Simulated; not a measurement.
# SiH4O (triplet): a spread of methods, bases and active spaces at distance Si1–H5 along a hydrogen transfer = 1.769 Å

Aim: run SiH4O (triplet) at one geometry under a spread of methods, basis sets, frozen cores, active spaces and options, and see what each costs and gives.

Method: the settings change from run to run; program: unnamed code, Gaussian basis.

## 1. The system

The geometry derives from fragments relaxed apart (PBE0/def2-TZVP) and kept rigid, so it is no stationary point. A hydrogen atom is moved between rigid fragments.

6 atoms, charge 0, spin multiplicity 3.

Atoms are counted from 1 here; the program's logs count them from 0.

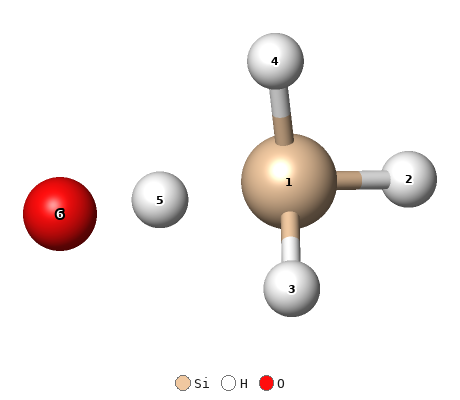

The structure; silicon light orange, hydrogen white, oxygen red; atoms are numbered from 1 in the order of the file.

## 2. BCCD(T)/STO-3G

File in.yaml:

```yaml
crystal:
  periodic: [false, false, false]
  atoms:
    - {symbol: Si, position_ang: [-1.049715, 0.000000, 0.000000]}
    - {symbol: H, position_ang: [-1.544586, 1.399708, 0.000000]}
    - {symbol: H, position_ang: [-1.544586, -0.699854, 1.212183]}
    - {symbol: H, position_ang: [-1.544586, -0.699854, -1.212183]}
    - {symbol: H, position_ang: [0.719285, 0.000000, 0.000000]}
    - {symbol: O, position_ang: [2.089285, 0.000000, 0.000000]}
basis:
  gaussian: {orbitals: STO-3G}
magnetization: {spin_polarized: true, initial_magnetization: 2}
hamiltonian: {xc: {name: PBE0}}
correlation: {method: bccd_t, electrons: outside_noble_gas}
accuracy: high
scf: {lower_state_search: off}
```

Launch:

```sh
dft run in.yaml --threads 1 --pin off --events-out ev --progress --plain --max-ram 2393MiB
```

Output, shortened:

```text
Functional definition: PBE0
  name "PBE0"
  cite "Adamo & Barone, J. Chem. Phys. 110, 6158 (1999) doi:10.1063/1.478522"
  cite "Perdew, Burke & Ernzerhof, Phys. Rev. Lett. 77, 3865 (1996) doi:10.1103/PhysRevLett.77.3865"
  parent pbe
[...]
296 factors; integrals over basis functions are off by at most 5.1e-8 eV
[...]
mean field -9859.85722521 eV, -362.3430697754 hartree, gradient 1.2e-8 eV, S^2 2.014521; 0 other end points of the search recorded, 0 dependent functions left out
6 core orbitals not correlated: weight in the atoms' cores, before any rotation towards them, 0.999 or more for the frozen orbitals, at most 0.000 for the correlated occupied ones
reference -9840.61569572 eV, -361.6359566090 hartree; 8, 6 occupied and 4, 6 virtual orbitals, 296 factors
second order -1.52729484 eV of doubles, -0.17090077 eV of singles
cycle   1  -2.23297697 eV  change   -5.3e-1 eV  update   6.8e-2
[...]
cycle  25  -2.55659437 eV  change   5.8e-10 eV  update   1.3e-9
perturbative correction -0.01551172 eV, -0.0005700453 hartree
Total energy: -9843.18780182 eV, -361.7304797644 hartree
Checks for a lower state left out: stability, starts, cluster_reference, orbital_swaps, neighbouring_geometries, increment
```

It took 1.6 s on 1 thread of Arm Neoverse V2, shared host.

From the report: ⟨S²⟩ of the determinant 2.015 (pure triplet: 2.00); correlation -2.5721 eV; largest double amplitude 0.11.

## 3. BCCD on ROHF/cc-pVDZ

Edit in.yaml of step 2 so:

```diff
@@ -10,7 +10,5 @@
 basis:
-  gaussian: {orbitals: STO-3G}
-magnetization: {spin_polarized: true, initial_magnetization: 2}
-hamiltonian: {xc: {name: PBE0}}
-correlation: {method: bccd_t, electrons: outside_noble_gas}
+  gaussian: {orbitals: cc-pVDZ, fitting: {mean_field: def2-universal-jkfit}}
+magnetization: {spin_polarized: false, initial_magnetization: 2}
+correlation: {method: bccd, electrons: outside_noble_gas}
 accuracy: high
-scf: {lower_state_search: off}
```

Same command.

Output, shortened:

```text
Functional definition: HF
  name "HF"
  cite "Fock, Z. Phys. 61, 126 (1930) doi:10.1007/BF01340294"
  parent pbe
[...]
277 factors; integrals over basis functions are off by at most 3.5e-1 eV
[...]
mean field -9958.68547374 eV, -365.9749409204 hartree, gradient 2.3e-8 eV, S^2 2.000000; 15 other end points of the search recorded, 0 dependent functions left out
[...]
determinant -9958.68547374 eV, -365.9749409204 hartree, with singles and doubles -9966.82540004 eV, -366.2740776946 hartree
determinant -9957.95799627 eV, -365.9482066166 hartree, with singles and doubles -9965.57778783 eV, -366.2282287915 hartree
determinant -9952.07204037 eV, -365.7319017270 hartree, with singles and doubles -9960.88959292 eV, -366.0559408063 hartree
6 core orbitals not correlated: weight in the atoms' cores, before any rotation towards them, 1.000 or more for the frozen orbitals, at most 0.000 for the correlated occupied ones
reference -9958.68547374 eV, -365.9749409204 hartree; 8, 6 occupied and 38, 40 virtual orbitals, 277 factors
second order -6.58207437 eV of doubles, -0.18637203 eV of singles
cycle   1  -8.14667461 eV  change   -6.7e-3 eV  update   1.7e-2
[...]
cycle  21  -8.13953970 eV  change  -3.0e-11 eV  update  8.0e-10
Total energy: -9966.82501343 eV, -366.2740634870 hartree
```

It took 5.5 s on 1 thread of Arm Neoverse V2, shared host.

From the report: correlation -8.1395 eV; largest double amplitude 0.05.

## 4. NEVPT4(SD)(4,8)/6-31G

Edit in.yaml of step 3 so:

```diff
@@ -10,5 +10,5 @@
 basis:
-  gaussian: {orbitals: cc-pVDZ, fitting: {mean_field: def2-universal-jkfit}}
+  gaussian: {orbitals: 6-31G}
 magnetization: {spin_polarized: false, initial_magnetization: 2}
-correlation: {method: bccd, electrons: outside_noble_gas}
+correlation: {method: fic_nevpt4_sd, electrons: outside_noble_gas, active_space: {window: {electrons: 4, orbitals: 8}}}
 accuracy: high
```

Same command.

Output, shortened:

```text
Functional definition: HF
  name "HF"
  cite "Fock, Z. Phys. 61, 126 (1930) doi:10.1007/BF01340294"
  parent pbe
[...]
637 factors; integrals over basis functions are off by at most 3.6e-9 eV
[...]
mean field -9956.59801521 eV, -365.8982282344 hartree, gradient 2.1e-8 eV, S^2 2.000000; 14 other end points of the search recorded, 0 dependent functions left out
reference -9956.59801521 eV, -365.8982282344 hartree; 14, 12 occupied and 16, 18 virtual orbitals, 637 factors
state -9957.73876750 eV, -365.9401501079 hartree
state -9957.73876750 eV, -365.9401501079 hartree; corrected -9961.29855199 eV, -366.0709697748 hartree
Total energy: -9961.29855199 eV, -366.0709697748 hartree
```

Wall time 7.5 s (1 thread of Arm Neoverse V2, shared host); peak memory 0.27 GiB.

From the report: 784 determinants; active occupations 1.95, 1.00, 1.00, 0.05, 0.00, 0.00, 0.00, 0.00.

## 5. CCSD/6-31G*

Edit in.yaml of step 4 so:

```diff
@@ -10,5 +10,7 @@
 basis:
-  gaussian: {orbitals: 6-31G}
-magnetization: {spin_polarized: false, initial_magnetization: 2}
-correlation: {method: fic_nevpt4_sd, electrons: outside_noble_gas, active_space: {window: {electrons: 4, orbitals: 8}}}
-accuracy: high
+  gaussian: {orbitals: "6-31G*", fitting: {mean_field: def2-universal-jkfit}}
+magnetization: {spin_polarized: true, initial_magnetization: 2}
+hamiltonian: {xc: {name: PBE}}
+correlation: {method: ccsd, electrons: outside_noble_gas}
+scf: {omitted_lower_state_checks: [cluster_reference]}
+output: {forces: true}
```

Same command.

Output, shortened:

```text
Functional definition: PBE
  name "PBE"
  cite "Perdew, Burke & Ernzerhof, Phys. Rev. Lett. 77, 3865 (1996) doi:10.1103/PhysRevLett.77.3865"
  parent pbe
[...]
277 factors; integrals over basis functions are off by at most 8.1e-2 eV
[...]
mean field -9977.62895001 eV, -366.6711008329 hartree, gradient 1.2e-10 eV, S^2 2.006609; 14 other end points of the search recorded, 0 dependent functions left out
6 core orbitals not correlated: weight in the atoms' cores, before any rotation towards them, 1.000 or more for the frozen orbitals, at most 0.000 for the correlated occupied ones
reference -9957.39177861 eV, -365.9273985012 hartree; 8, 6 occupied and 28, 30 virtual orbitals, 277 factors
second order -6.16293993 eV of doubles, -0.45512619 eV of singles
cycle   1  -7.07794093 eV  change   -4.5e-1 eV  update   6.4e-2
[...]
cycle   8  -7.37903594 eV  change  -5.2e-10 eV  update   1.1e-9
[...]
WARN: the results are in doubt because the forces break the atoms' symmetry
Total energy: -9964.77081455 eV, -366.1985730704 hartree
Atom 0 at    -1.049715     0.000000     0.000000 Å, force     0.755311    -0.024140     0.004940 eV/Å
Atom 1 at    -1.544586     1.399708     0.000000 Å, force     0.099658     0.126478    -0.001894 eV/Å
Atom 2 at    -1.544586    -0.699854     1.212183 Å, force     0.095178    -0.054181     0.107970 eV/Å
Atom 3 at    -1.544586    -0.699854    -1.212183 Å, force     0.096127    -0.053161    -0.109991 eV/Å
Atom 4 at     0.719285     0.000000     0.000000 Å, force    -0.421844     0.000458    -0.000094 eV/Å
Atom 5 at     2.089285     0.000000     0.000000 Å, force    -0.624430     0.004545    -0.000931 eV/Å
Dipole moment:    -0.372630     0.000092    -0.000017 e Å
In doubt: the forces break the atoms' symmetry
Checks for a lower state left out: cluster_reference
```

Run time: 29 s. Hardware: 1 thread of Arm Neoverse V2, shared host.

From the report: ⟨S²⟩ of the determinant 2.007 (pure triplet: 2.00); correlation -7.3790 eV; T1 0.022; largest double amplitude 0.05. The orbitals are Kohn-Sham ones, so correlation energy and T1 don't compare with those on Hartree-Fock orbitals. Mind the lines of doubt at the end of the log.

## 6. The runs in one table

Where basis and cores are those of an earlier UCCSDT(Q)/cc-pVDZ run (-9967.0219 eV), and the state is the same kind, the miss against it is given. † marks a result that the program doubts.

```
                            level         correlated  functions  energy (eV)  from UCCSDT(Q) (meV)   time
BCCD(T)/STO-3G (on PBE0 orbitals)  outside noble gas         18   -9843.1878                        1.6 s
             BCCD on ROHF/cc-pVDZ  outside noble gas         52   -9966.8250                 196.9  5.5 s
            NEVPT4(SD)(4,8)/6-31G  outside noble gas         30   -9961.2986                        7.5 s
  CCSD/6-31G* (on PBE orbitals) †  outside noble gas         42   -9964.7708                         29 s
```

## 7. What came out

```
quantity                                     value
    runs                                         4
quickest  BCCD(T)/STO-3G (on PBE0 orbitals), 1.6 s
 slowest     CCSD/6-31G* (on PBE orbitals) †, 29 s
```

What this shows: Total energies in different bases, with other cores or another treatment of relativity can't be set against each other. CCSD/6-31G* (on PBE orbitals) † took 18 times as long as BCCD(T)/STO-3G (on PBE0 orbitals); the jobs differ in more than the method.
